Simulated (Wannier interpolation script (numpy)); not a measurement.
# The intrinsic anomalous Hall effect of Fe

Fe in the cubic space group Im3̄m; a = 2.886 Å. The ferromagnetic state has a spin moment of 2.36 μB an atom. The sum runs over 154 × 154 × 154 k-points of a Wannier model, built from a PBE run with spin–orbit coupling in Quantum ESPRESSO on 7 × 7 × 7 points, with Fermi occupations at 300 K. Moments lie along a cube edge. Positive values count along the magnetisation (the majority spins point the other way).

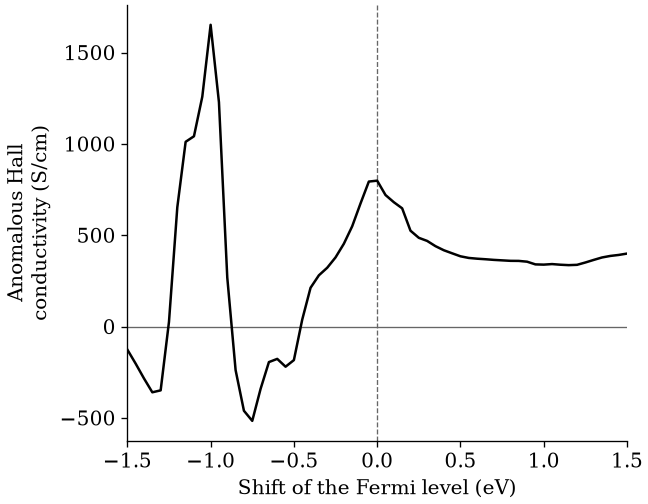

## Read from the plot

1. What anomalous Hall conductivity does the plot give for the neutral crystal?
2. Does the sign change within the plot, and where?
3. Would a small change of filling matter?

## Answers

1. 799 S/cm.
2. Yes, at about −1.25, −0.85 and −0.45 eV.
3. Somewhat: within ±0.1 eV the value runs from 674 to 799 S/cm.

Other potentials or Wannier functions can move such values by a tenth or more. Small kinks in the curve can come from the finite mesh. About 1030 S/cm is measured for bulk iron, as quoted by X. Wang and co-workers, arXiv:0708.0858 (2007), who compute 753 S/cm with moments along a cube edge. The value here has the measured sign and is 0.8 times the measured size. The bands are held fixed while the Fermi level moves. The sum holds the intrinsic contribution only, without scattering.

Measured cost of this study's runs, whether or not they are used above (PBE, spin-orbit, Fe, 1 atom, cutoff 1047.6 eV), on shared hosts:

| program | run | k-mesh | hardware | wall time |
| --- | --- | --- | --- | --- |
| Quantum ESPRESSO's pw.x | SCF | 10×10×10 | 4 MPI ranks of Arm Neoverse V2 | 28 s |
| Quantum ESPRESSO's pw.x | states at fixed density | 7×7×7 | 4 MPI ranks of Arm Neoverse V2 | 80 s |
| Wannier interpolation script | sums over meshes up to 154×154×154 | 7×7×7 | 4 threads of Arm Neoverse V2 | 71 s |

Each time is that of one step. Some steps read the files of earlier runs, which need not all be listed here.
